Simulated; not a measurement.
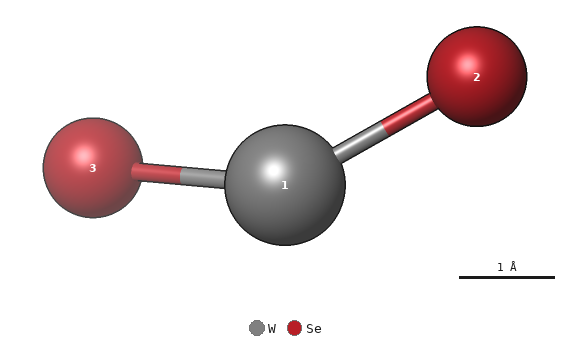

*The input geometry (ball-and-stick view, seen at a tilt; atoms are numbered from 1 in the order of the input). Sticks mark near contacts.*

Bond lengths as drawn: Se–W 2.34 Å.

# WSe₂ (charge −1): single-point calculation

System: WSe₂, charge −1, multiplicity 4.
Method: UKS PBE0-D4/def2-SVP.

The geometry comes from this level: PBE-D4/def2-TZVPD.

**Input file**
```yaml
crystal:
  periodic: [false, false, false]
  atoms:
    - {symbol: W, position_ang: [-0.274371, -0.454106, 0.002903]}
    - {symbol: Se, position_ang: [2.011204, -0.906362, -0.177869]}
    - {symbol: Se, position_ang: [-1.736843, 1.360458, 0.174965]}
basis:
  gaussian: {orbitals: def2-SVP, initial_orbitals: start.molden}
total_charge: -1
magnetization: {spin_polarized: true, initial_magnetization: 3}
hamiltonian: {xc: pbe0, dispersion: d4}
output: {orbitals: {seedname: orbitals}}
```

Machine: 4 threads of Arm Neoverse V1, 23 GiB of memory available, shared host.

Run as:
```bash
dft run in.yaml --threads 4 --pin off --events-out ev --progress --plain --max-ram 3916MiB
```

**Output**
```
Functional definition: PBE0
  name "PBE0"
  cite "Adamo & Barone, J. Chem. Phys. 110, 6158 (1999) doi:10.1063/1.478522"
  cite "Perdew, Burke & Ernzerhof, Phys. Rev. Lett. 77, 3865 (1996) doi:10.1103/PhysRevLett.77.3865"
  parent pbe
  parameter a = 0.25
  parameter kappa = 0.804
  parameter beta = 0.06672455060314922
  exchange = (1 - a)*pbe_x(kappa = kappa, mu = beta*pi^2/3) + a*exact_x
  correlation = pbe_c(beta = beta)
931 factors; integrals over basis functions are off by at most 5.8e-4 eV
mean field evaluation 1: about -132495.8899 eV, gradient 1.0e1 eV
mean field evaluation 2: about -132496.0772 eV, gradient 3.0e-1 eV
mean field evaluation 4: about -132496.1164 eV, gradient 7.5e-3 eV
mean field evaluation 8: about -132494.3427 eV, gradient 1.6e1 eV
mean field evaluation 16: about -132496.1161 eV, gradient 9.0e-2 eV
mean field evaluation 32: about -132496.1164 eV, gradient 2.0e-5 eV
mean field -132496.11641544 eV, -4869.1424691743 hartree, gradient 2.0e-5 eV, S^2 3.841331; 2 other end points of the search recorded, 0 dependent functions left out
reference -132496.11644351 eV, -4869.1424702055 hartree; 43, 40 occupied and 53, 56 virtual orbitals, 931 factors
Total energy: -132496.21217190 eV, -4869.1459881592 hartree
```

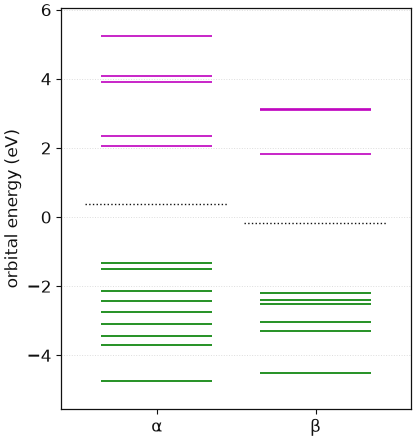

*Orbital energies near the frontier for α and β spins; the dotted line parts filled from empty levels, and levels within 0.02 eV of each other stand side by side.*

α: highest filled −1.32 eV, lowest empty 2.06 eV, 3.38 eV apart; β: highest filled −2.19 eV, lowest empty 1.84 eV, 4.03 eV apart.

**Summary**

- outcome: converged
- total energy: −132496.2122 eV
- mean-field energy: −132496.1164 eV
- dispersion energy: −0.0957 eV
- ⟨S²⟩: 3.841
- SCF solution under orbital rotations: stable
- HOMO (either spin): −1.32 eV
- LUMO (either spin): 1.84 eV
- wall time: 3.6 s (CPU time 13 s)
- peak memory: 0.31 GiB
